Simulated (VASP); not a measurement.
# Interstitial O in GePt, part 4 of 6

Aim: the formation energy and local structure of interstitial O in GePt. The start is a cell from a database of measured crystal structures.

VASP 6.6.1, plane waves and PAW; the level of theory is named at each step.

So far. Step 5 (Reference Ge): The run ended after 3 ionic steps, 0.005 eV below its first step, once forces and stress met EDIFFG = -0.02. Step 5 (Reference Ge): Energy at zero smearing: -9.78525 eV.

**6. Reference Pt**

This step: PBEsol; plane waves and PAW (Pt) (VASP 6.6.1).

System of this step: Pt. Symmetry: Fm-3m, No. 225, cubic system. The conventional cell has a = 3.920 Å, b = 3.920 Å, c = 3.920 Å, α = 90.00°, β = 90.00°, γ = 90.00°. Pt has 12 Pt at 2.77 Å nearest.

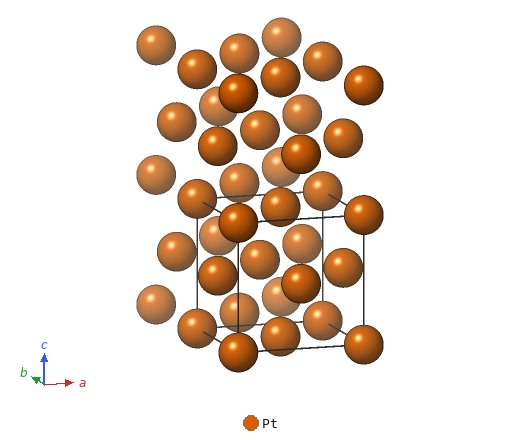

The cell of this step (platinum orange). 1×2×2 conventional cells are drawn. Some periodic images of atoms are drawn too.

Pt is not exchanged here; its energy serves the host's formation enthalpy.

The input, INCAR:

```
SYSTEM = Pt
PREC = Normal
ENCUT = 400
EDIFF = 1E-05
NELM = 120
ISMEAR = 1
SIGMA = 0.1
LREAL = Auto
ALGO = Fast
GGA = PS
NBANDS = 11
LASPH = .TRUE.
LORBIT = 11
LWAVE = .FALSE.
LCHARG = .FALSE.
KPAR = 4
IBRION = 2
NSW = 25
ISIF = 3
EDIFFG = -0.02
POTIM = 0.4
```

The input, POSCAR:

```
Pt
1.0
    0.0000000000      1.9600000000      1.9600000000
    1.9600000000      0.0000000000      1.9600000000
    1.9600000000      1.9600000000      0.0000000000
Pt
1
Direct
    0.0000000000      0.0000000000      0.0000000000
```

The input, KPOINTS:

```
Automatic mesh
0
Gamma
12 12 12
0 0 0
```

PAW data sets: Pt (PBE family, release 64).

On the command line:

```
mpirun -np 4 vasp_std
```

The program printed:

```text
[banner, memory and clock lines left out]
running    4 mpi-ranks, on    1 nodes
[...]
[... a notice as in an earlier step ...]

 [... a notice as in an earlier step ...]

 LDA part: xc-table for (Slater+PW92), standard interpolation
 POSCAR, INCAR and KPOINTS ok, starting setup
[...]
entering main loop
       N       E                     dE             d eps       ncg     rms          rms(c)
DAV:   1     0.290372038083E+02    0.29037E+02   -0.45127E+03  1712   0.663E+02
DAV:   2    -0.695246368203E+01   -0.35990E+02   -0.34554E+02  1839   0.152E+02
DAV:   3    -0.741283823958E+01   -0.46037E+00   -0.45703E+00  1845   0.158E+01
DAV:   4    -0.741467819863E+01   -0.18400E-02   -0.18399E-02  1824   0.121E+00
[...]
RMM:   9    -0.696540558445E+01    0.11919E-02   -0.21822E-03  1584   0.393E-01    0.408E-02
RMM:  10    -0.696542727639E+01   -0.21692E-04   -0.20341E-04  1579   0.108E-01    0.388E-02
RMM:  11    -0.696542622023E+01    0.10562E-05   -0.14750E-05  1261   0.293E-02
   1 F= -.69654262E+01 E0= -.69646640E+01  d E =-.696543E+01
[... from here on, the cycles between the ionic steps are left out ...]
   2 F= -.69646456E+01 E0= -.69638576E+01  d E =0.780652E-03
   3 F= -.69656094E+01 E0= -.69648409E+01  d E =-.183145E-03
   5 F= -.69656050E+01 E0= -.69648357E+01  d E =-.178777E-03
   7 F= -.69656141E+01 E0= -.69648459E+01  d E =-.187889E-03
   9 F= -.69655123E+01 E0= -.69647390E+01  d E =0.103821E-03
  11 F= -.69656076E+01 E0= -.69648393E+01  d E =0.854816E-05
  13 F= -.69656154E+01 E0= -.69648467E+01  d E =0.722539E-06
  15 F= -.69656166E+01 E0= -.69648477E+01  d E =-.417051E-06
  17 F= -.69656165E+01 E0= -.69648477E+01  d E =-.402366E-06
  19 F= -.69656166E+01 E0= -.69648477E+01  d E =-.426891E-06
  21 F= -.69655886E+01 E0= -.69648215E+01  d E =0.279938E-04
  23 F= -.69656116E+01 E0= -.69648425E+01  d E =0.502113E-05
  24 F= -.69656142E+01 E0= -.69648452E+01  d E =0.235948E-05
  25 F= -.69656154E+01 E0= -.69648465E+01  d E =0.115211E-05
[...]
opt :   0.0032  next Energy=    -6.965617 (dE=-0.280E-06)
```

The job ended after 10 s (4 MPI ranks of Intel Xeon 6975P-C (Granite Rapids), shared host; peak memory 0.44 GiB).

From OUTCAR (step 6):

```text
 k-point     1 :       0.0000    0.0000    0.0000
  band No.  band energies     occupation
    ...
      2       7.3543      2.00000
      3       7.3543      2.00000
      4       7.3543      2.00000
      5       9.5495      2.00000
      6       9.5495      2.00000
      7      25.7871      0.00000
      8      30.7678      0.00000
      9      30.7678      0.00000
     10      30.7678      0.00000
     11      36.0779      0.00000

  Total       -0.0397943     -0.0397943     -0.0397943      0.0000000     -0.0000000      0.0000000
  in kB       -4.2450297     -4.2450297     -4.2450297      0.0000000     -0.0000000      0.0000000
  external PRESSURE =      -4.2450297 kB  Pullay stress =       0.0000000 kB

 POSITION                                       TOTAL-FORCE (eV/Angst)
 -----------------------------------------------------------------------------------
      0.00000      0.00000      0.00000         0.000000      0.000000      0.000000
 -----------------------------------------------------------------------------------
    total drift:                               -0.000000     -0.000000     -0.000000

  FREE ENERGIE OF THE ION-ELECTRON SYSTEM (eV)
  ---------------------------------------------------
  free  energy   TOTEN  =        -6.9656154349 eV

  energy  without entropy=       -6.9633085442  energy(sigma->0) =       -6.96484647

[... 19 further parts left out ...]
[key lines of the parts left out:]
E-fermi :  11.2013
```

CONTCAR:

```
Pt
   1.00000000000000
     0.0000000000000000    1.9582741678339481    1.9582741678339481
     1.9582741678339481    0.0000000000000000    1.9582741678339481
     1.9582741678339481    1.9582741678339481   -0.0000000000000000
  Pt
     1
Direct
     0.0000000000000000    0.0000000000000000    0.0000000000000000
```

Little changed from the start: no atom moved by 0.005 Å and no cell edge by 0.1 %.

The run used up its steps with a largest force of 0.00 eV/Å at its last finished step, so it is continued.

**7. Going on with the relaxation**

Pt is not exchanged here; its energy serves the host's formation enthalpy.

INCAR: that of step 6 with these lines changed.

```diff
@@ -16,3 +16,3 @@
 KPAR = 4
-IBRION = 2
+IBRION = 1
 NSW = 25
@@ -20,2 +20,2 @@
 EDIFFG = -0.02
-POTIM = 0.4
+POTIM = 0.3
```

The input, POSCAR:

```
Pt
1.0
    0.0000000000      1.9582741678      1.9582741678
    1.9582741678      0.0000000000      1.9582741678
    1.9582741678      1.9582741678      0.0000000000
Pt
1
Direct
    0.0000000000      0.0000000000      0.0000000000
```

KPOINTS is that of step 6.

On the command line:

```
mpirun -np 4 vasp_std
```

The program printed:

```text
[... set-up lines as in an earlier step ...]
 entering main loop
       N       E                     dE             d eps       ncg     rms          rms(c)
DAV:   1     0.306735828816E+02    0.30674E+02   -0.44946E+03  1672   0.668E+02
DAV:   2    -0.693081728122E+01   -0.37604E+02   -0.36165E+02  1839   0.156E+02
DAV:   3    -0.741229169106E+01   -0.48147E+00   -0.48053E+00  1836   0.163E+01
DAV:   4    -0.741425917119E+01   -0.19675E-02   -0.19674E-02  1836   0.126E+00
DAV:   5    -0.741427474739E+01   -0.15576E-04   -0.15576E-04  1847   0.101E-01    0.135E+01
RMM:   6    -0.701404718455E+01    0.40023E+00   -0.39663E-01  1584   0.530E+00    0.690E+00
RMM:   7    -0.696994188551E+01    0.44105E-01   -0.79990E-02  1584   0.255E+00    0.257E+00
RMM:   8    -0.696674309092E+01    0.31988E-02   -0.14662E-02  1584   0.104E+00    0.912E-01
RMM:   9    -0.696554273319E+01    0.12004E-02   -0.21938E-03  1584   0.394E-01    0.413E-02
RMM:  10    -0.696556446728E+01   -0.21734E-04   -0.20347E-04  1579   0.108E-01    0.391E-02
RMM:  11    -0.696556338220E+01    0.10851E-05   -0.14806E-05  1263   0.292E-02
   1 F= -.69655634E+01 E0= -.69647948E+01  d E =-.696556E+01
 BRION: g(F)=  0.000E+00 g(S)=  0.333E-04
 reached required accuracy - stopping structural energy minimisation
```

Elapsed: 1.6 s, on 4 MPI ranks; peak memory 0.41 GiB; 4.3 s of CPU time.

From OUTCAR (step 7):

```text
   NELECT =      10.0000    total number of electrons

 E-fermi :  11.1998

 k-point     1 :       0.0000    0.0000    0.0000
  band No.  band energies     occupation
    ...
      2       7.3529      2.00000
      3       7.3529      2.00000
      4       7.3529      2.00000
      5       9.5480      2.00000
      6       9.5480      2.00000
      7      25.7865      0.00000
      8      30.7672      0.00000
      9      30.7672      0.00000
     10      30.7672      0.00000
     11      36.0778      0.00000

  Total       -0.0195784     -0.0195784     -0.0195784      0.0000000     -0.0000000      0.0000000
  in kB       -2.0885188     -2.0885188     -2.0885188      0.0000000     -0.0000000      0.0000000
  external PRESSURE =      -2.0885188 kB  Pullay stress =       0.0000000 kB

 POSITION                                       TOTAL-FORCE (eV/Angst)
 -----------------------------------------------------------------------------------
      0.00000      0.00000      0.00000         0.000000      0.000000      0.000000
 -----------------------------------------------------------------------------------
    total drift:                               -0.000000      0.000000      0.000000

  FREE ENERGIE OF THE ION-ELECTRON SYSTEM (eV)
  ---------------------------------------------------
  free  energy   TOTEN  =        -6.9655633822 eV

  energy  without entropy=       -6.9632576812  energy(sigma->0) =       -6.96479482

[... 7 parts as in an earlier step ...]

[... 11 further parts left out ...]
```

CONTCAR:

```
Pt
   1.00000000000000
     0.0000000000000000    1.9582741678000000    1.9582741678000000
     1.9582741678000000    0.0000000000000000    1.9582741678000000
     1.9582741678000000    1.9582741678000000    0.0000000000000000
  Pt
     1
Direct
     0.0000000000000000    0.0000000000000000    0.0000000000000000
```

Little changed from the start: no atom moved by 0.005 Å and no cell edge by 0.1 %.

Numbers from this step:

| Quantity | Value |
| --- | --- |
| electronic cycles | 11 |
| electrons | 10 |
| free energy (TOTEN) | -6.966 eV |
| energy at zero smearing | -6.965 eV |
| Fermi energy | 11.20 eV |

The start already met the threshold, so nothing moved.

Energy at zero smearing: -6.96479 eV.

[end of part 4 of 6]

[Lines on the potential files, build, host, timing and source positions are cut from VASP's logs without a mark.]

[Logs are printed without paths, hosts, clocks, repeated set-up lines and the standing remarks that a program may print on its own settings, such as how far it seeks lower states.]

[Hosts, paths, dates, database ids (printed as entryN), source tags and the programs' standing remarks are cut or masked in the printed files.]

[Runs that stopped without an error message from VASP are left out.]

[In band tables of VASP the shares of atoms and orbitals are scaled to a sum of 1 inside the atoms' spheres.]
